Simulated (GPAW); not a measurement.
## A GW run on BaTe (Fm-3m) in GPAW, with inputs changed

What do changed inputs do to GW on BaTe (Fm-3m)?

Calculated with GPAW 26.7.0; PBE and many-body steps on it, plane waves.

The database entry behind the starting cell differs from later determinations by our own check (about 0.2 % short), so it need not match the best structure at ambient conditions.

**1. The structure**

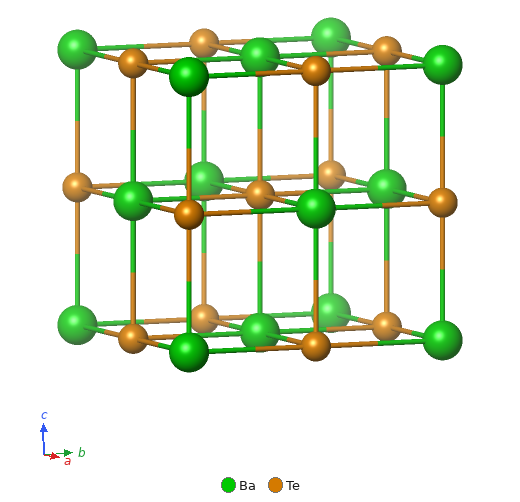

The starting structure, seen slightly off an axis (barium green, tellurium orange). This picture shows the conventional cell, with its axes. Some periodic images of atoms are drawn too.

Coordinates:

```cif
data_structure
_symmetry_space_group_name_H-M 'Fm-3m'
_symmetry_Int_Tables_number 225
_cell_length_a 6.9860
_cell_length_b 6.9860
_cell_length_c 6.9860
_cell_angle_alpha 90.000
_cell_angle_beta 90.000
_cell_angle_gamma 90.000
_cell_volume 340.95
loop_
_atom_site_label
_atom_site_type_symbol
_atom_site_symmetry_multiplicity
_atom_site_Wyckoff_symbol
_atom_site_fract_x
_atom_site_fract_y
_atom_site_fract_z
_atom_site_occupancy
Ba1 Ba 4 a 0.00000 0.00000 0.00000 1
Te1 Te 4 b 0.50000 0.00000 0.00000 1
```

The cell and positions come from the Crystallography Open Database and are kept as given unless a step says otherwise. Spin-orbit coupling is left out unless a step names it.

**2. Base**

This step: GPAW 26.7.0; G0W0 on PBE, plane waves, PAW.

Now the one-shot GW correction: screening in the RPA, then the self-energy of the levels asked for.

Input file run.py:

```python
import json
import numpy as np
from gpaw.mpi import world
from gpaw.response.g0w0 import G0W0

gw = G0W0('full.gpw',
    filename='gw',
    kpts=[0, 5],
    bands=(6, 10),
    ecut=48,
    nbands=64,
    integrate_gamma='WS',
    ppa=True)
gw.calculate()
res = {mode: {k: v for k, v in r.items() if k != 'sigma_eskwn'}
       for mode, r in gw.all_results.items()}

if world.rank == 0:
    with open('result.json', 'w') as f:
        json.dump(res, f, default=lambda x: x.tolist())
```

Run with:

```
$ mpirun -n 4 gpaw python run.py
```

Numbers of over 12 decimals in the logs are rounded to 6 here.

What it wrote:

```text
Using integrator: PointIntegrator
FrequencyGridDescriptor(from 0.000+0.000j to 0.000+27.211j eV, 2 points)
Nonperiodic BCs:  [False False False]
Using integrator: PointIntegrator
FrequencyGridDescriptor(from 0.000+0.000j to 0.000+27.211j eV, 2 points)
Nonperiodic BCs:  [False False False]
  ___  _ _ _
 |   || | | |
 | | || | | |
 |__ ||_____|
 |___|

BZ k-points: Symmetries present (total): 48

  [... matrices ...]
64 k-points: 4 x 4 x 4 Monkhorst-Pack grid + [1/8,1/8,1/8]
8 k-points in the irreducible part of the Brillouin zone
       k-points in crystal coordinates                weights
   0:     0.00000000    0.00000000    0.00000000          1/64
   1:     0.25000000    0.25000000    0.00000000          6/64
   2:     0.25000000    0.25000000    0.25000000          8/64
   3:     0.50000000    0.25000000   -0.25000000          6/64
   4:     0.50000000    0.25000000    0.25000000         12/64
   5:     0.50000000    0.50000000    0.00000000          3/64
   6:     0.50000000    0.50000000    0.25000000         24/64
   7:     0.50000000    0.50000000    0.50000000          4/64

Distributing spins, k-points and bands (1 x 2 x 4) over 4 processes
Number of blocks: 1

Quasi particle states:
k-points (IBZ indices): [0, 5]
Band range: (6, 10)
  [... matrices ...]
Computational parameters:
Plane wave cut-off: 48 eV
Number of bands: 64
Coulomb cutoff: None
Broadening: 0.1 eV

fxc modes: GW
Kernel: RPA
Using Godby-Needs plasmon-pole approximation:
  Fitting energy: i*E0, E0 = 1.000 Hartree
Summing all q:

Calculating screened Coulomb potential
No Coulomb truncation
FrequencyGridDescriptor(from 0.000+0.000j to 0.000+27.211j eV, 2 points)
Removing empty qpoint cache files...

Calculating chi0 body with:
    Ground state adapter containing:
    Number of spins: 1
    Number of kpoints: 64
    Number of irreducible kpoints: 8
    Number of completely occupied states: 8
    Number of partially occupied states: 8
    Occupied states memory: 1.907349 M / cpu

    Linear response parametrization:
    q_c: [0.0, 0.0, 0.0]
    Number of frequency points: 2
    Planewave cutoff: 48.0
    Number of bands: 64
    Number of planewaves: 59
    Broadening (eta): 1e-06
    comm.size: 4
    kncomm.size: 4
    blockcomm.size: 1

    Memory estimate of potentially large arrays:
        chi0_wGG: 0.106232 M / cpu
Integrating chi0 body.

Symmetries of q_c:
    Direct symmetries (Uq -> q): 48
    Indirect symmetries (TUq -> q): 0
In total 48 allowed symmetries.

  [... matrices ...]
8 groups of equivalent kpoints. 87.5% reduction.

Integral kind: response function
Integrating chi0 head and wings.

Symmetries of q_c:
    Direct symmetries (Uq -> q): 48
    Indirect symmetries (TUq -> q): 0
In total 48 allowed symmetries.

  [... matrices ...]
8 groups of equivalent kpoints. 87.5% reduction.

Integral kind: response function wings

Calculating chi0 body with:
    Ground state adapter containing:
    Number of spins: 1
    Number of kpoints: 64
    Number of irreducible kpoints: 8
    Number of completely occupied states: 8
    Number of partially occupied states: 8
    Occupied states memory: 1.907349 M / cpu

    Linear response parametrization:
[... the further q-points ...]

Results:
f:      Occupation numbers
eps:     KS-eigenvalues [eV]
vxc:     KS vxc [eV]
exx:     Exact exchange [eV]
sigma:   Self-energies [eV]
dsigma:  Self-energy derivatives
Z:       Renormalization factors
qp:      QP-energies [eV]

k-point 0 (0): (0.000, 0.000, 0.000)                GW
band       f     eps     vxc     exx   sigma  dsigma       Z      qp
                                                                   GW
   6   1.000   4.697 -13.305 -15.404   1.602  -0.245   0.803   4.296
   7   1.000   4.697 -13.305 -15.404   1.602  -0.245   0.803   4.297
   8   0.000   7.643  -9.485  -5.238  -3.535  -0.228   0.814   8.223
   9   0.000   7.643  -9.485  -5.238  -3.535  -0.228   0.814   8.223

k-point 1 (5): (0.500, 0.500, 0.000)                GW
band       f     eps     vxc     exx   sigma  dsigma       Z      qp
                                                                   GW
   6   1.000   4.319 -13.055 -15.372   1.719  -0.247   0.802   3.839
   7   1.000   4.319 -13.055 -15.372   1.719  -0.247   0.802   3.839
   8   0.000   6.225  -8.305  -4.739  -3.183  -0.221   0.819   6.539
   9   0.000   9.162 -12.050  -7.323  -3.482  -0.231   0.812  10.173
```

Run time: 16 s. Hardware: 4 MPI ranks of Arm Neoverse V1, shared host; peak memory 1.2 GiB; 65 s of CPU time.

This step gave:

- G0W0 gap on the points computed: 2.242 eV
- least direct G0W0 gap on the computed points: 2.700 eV
- Z at the valence top: 0.8033
- Z at the conduction bottom: 0.8187
- starting gap on the mesh: 1.529 eV
- k of the valence top: 0, 0, 0
- k of the conduction bottom: 0.5, 0.5, 0

The gap on the mesh goes from 1.53 eV to 2.24 eV, a correction of +0.71 eV.

**3. Low response cutoff**

Edit run.py of step 2 so:

```diff
@@ -9,4 +9,4 @@
     bands=(6, 10),
-    ecut=48,
-    nbands=64,
+    ecut=30,
+    nbands=99,
     integrate_gamma='WS',
```

Run with:

```
$ mpirun -n 4 gpaw python run.py
```

What it wrote:

```text
Using integrator: PointIntegrator
FrequencyGridDescriptor(from 0.000+0.000j to 0.000+27.211j eV, 2 points)
Nonperiodic BCs:  [False False False]
Using integrator: PointIntegrator
FrequencyGridDescriptor(from 0.000+0.000j to 0.000+27.211j eV, 2 points)
Nonperiodic BCs:  [False False False]
  ___  _ _ _
 |   || | | |
 | | || | | |
 |__ ||_____|
 |___|

BZ k-points: Symmetries present (total): 48

  [... matrices ...]
64 k-points: 4 x 4 x 4 Monkhorst-Pack grid + [1/8,1/8,1/8]
8 k-points in the irreducible part of the Brillouin zone
       k-points in crystal coordinates                weights
   0:     0.00000000    0.00000000    0.00000000          1/64
   1:     0.25000000    0.25000000    0.00000000          6/64
   2:     0.25000000    0.25000000    0.25000000          8/64
[...]
6:     0.50000000    0.50000000    0.25000000         24/64
   7:     0.50000000    0.50000000    0.50000000          4/64

Distributing spins, k-points and bands (1 x 2 x 4) over 4 processes
Number of blocks: 1

Quasi particle states:
k-points (IBZ indices): [0, 5]
Band range: (6, 10)
  [... matrices ...]
Computational parameters:
Plane wave cut-off: 30 eV
Number of bands: 99
Coulomb cutoff: None
Broadening: 0.1 eV

fxc modes: GW
Kernel: RPA
Using Godby-Needs plasmon-pole approximation:
  Fitting energy: i*E0, E0 = 1.000 Hartree
Summing all q:

Calculating screened Coulomb potential
No Coulomb truncation
FrequencyGridDescriptor(from 0.000+0.000j to 0.000+27.211j eV, 2 points)
Removing empty qpoint cache files...

Calculating chi0 body with:
    Ground state adapter containing:
    Number of spins: 1
    Number of kpoints: 64
    Number of irreducible kpoints: 8
    Number of completely occupied states: 8
    Number of partially occupied states: 8
[...]
Number of frequency points: 2
    Planewave cutoff: 30.0
    Number of bands: 99
    Number of planewaves: 27
    Broadening (eta): 1e-06
    comm.size: 4
    kncomm.size: 4
    blockcomm.size: 1

    Memory estimate of potentially large arrays:
        chi0_wGG: 0.022247 M / cpu
Integrating chi0 body.

Symmetries of q_c:
    Direct symmetries (Uq -> q): 48
    Indirect symmetries (TUq -> q): 0
In total 48 allowed symmetries.

  [... matrices ...]
8 groups of equivalent kpoints. 87.5% reduction.

Integral kind: response function
Integrating chi0 head and wings.

Symmetries of q_c:
    Direct symmetries (Uq -> q): 48
    Indirect symmetries (TUq -> q): 0
In total 48 allowed symmetries.

  [... matrices ...]
8 groups of equivalent kpoints. 87.5% reduction.

Integral kind: response function wings

Calculating chi0 body with:
    Ground state adapter containing:
    Number of spins: 1
    Number of kpoints: 64
    Number of irreducible kpoints: 8
    Number of completely occupied states: 8
    Number of partially occupied states: 8
    Occupied states memory: 1.907349 M / cpu

    Linear response parametrization:
[... the further q-points ...]

Results:
f:      Occupation numbers
eps:     KS-eigenvalues [eV]
vxc:     KS vxc [eV]
exx:     Exact exchange [eV]
sigma:   Self-energies [eV]
dsigma:  Self-energy derivatives
Z:       Renormalization factors
qp:      QP-energies [eV]

k-point 0 (0): (0.000, 0.000, 0.000)                GW
band       f     eps     vxc     exx   sigma  dsigma       Z      qp
                                                                   GW
   6   1.000   4.697 -13.305 -15.404   1.641  -0.237   0.809   4.325
   7   1.000   4.697 -13.305 -15.404   1.641  -0.237   0.809   4.326
   8   0.000   7.643  -9.485  -5.238  -3.685  -0.229   0.813   8.100
[...]
k-point 1 (5): (0.500, 0.500, 0.000)                GW
band       f     eps     vxc     exx   sigma  dsigma       Z      qp
                                                                   GW
[...]
8   0.000   6.225  -8.305  -4.739  -3.338  -0.223   0.818   6.413
   9   0.000   9.162 -12.050  -7.323  -3.576  -0.228   0.814  10.098
```

Run time: 20 s. Hardware: 4 MPI ranks; peak memory 1.2 GiB.

This step gave:

```
G0W0 gap on the points computed              : 2.087 eV
least direct G0W0 gap on the computed points : 2.558 eV
Z at the valence top                         : 0.8085
Z at the conduction bottom                   : 0.8176
starting gap on the mesh                     : 1.529 eV
k of the valence top                         : 0, 0, 0
k of the conduction bottom                   : 0.5, 0.5, 0
```

**4. Point off the mesh**

Edit run.py of step 3 so:

```diff
@@ -7,5 +7,5 @@
     filename='gw',
-    kpts=[0, 5],
+    kpts=[[0.137, 0.291, 0]],
     bands=(6, 10),
-    ecut=30,
+    ecut=64,
     nbands=99,
```

Run with:

```
$ mpirun -n 4 gpaw python run.py
```

What it wrote:

```text

--- the script ended with ---
ValueError: Could not find k-point: [0.137, 0.291, 0]
```

It took 12 s on 4 MPI ranks; peak memory 0.57 GiB.

The run stopped with an error after 12 s.

The program's words: ValueError: Could not find k-point: [0.137, 0.291, 0]

The fault put into this input: point off the mesh.

**5. Side by side**

Times are wall times on 4 MPI ranks of Arm Neoverse V1, shared host, good to a factor of about two.

```csv
run,mesh,bands,screening cutoff (eV),DFT gap (eV),gap on the mesh (eV),direct (eV),time
base,4×4×4,64,48,1.529,2.242,2.700,16 s
low response cutoff,4×4×4,99,30,1.529,2.087,2.558,20 s
```

**6. Results**

* base: 2.242 eV
* low response cutoff: 2.087 eV
* known limits: not at the basis limit; no spin-orbit coupling

**Reading.** Low response cutoff: −0.155 eV against base (keys changed: ecut_chi and nbands; the shift is their joint effect). Bands and cutoff are finite, so the gap is not at the basis limit. The miss can reach some tenths of an eV and take either sign; the mesh is an error of its own. These stock PAW sets were not made for GW; the filled d or f shell of Te lies in the frozen core, which bears on start and correction. In the G0W0 runs levels were corrected at 2 k points alone, so a gap called «on the mesh» is the least over those, and an edge elsewhere would be missed. The many-body steps are scalar-relativistic: spin-orbit coupling is not in them.

[Paths, hosts, dates, memory and timing lines, banners, echoed tables and standing remarks are left out of the program output.]

[Logs are printed without paths, hosts, clocks, repeated set-up lines and the standing remarks that a program may print on its own settings, such as how far it seeks lower states.]

[Runs of the session that timed out or met a known fault of the program may be left out.]

[Hosts, paths, dates, database ids (printed as entryN), source tags and the programs' standing remarks are cut or masked in the printed files.]
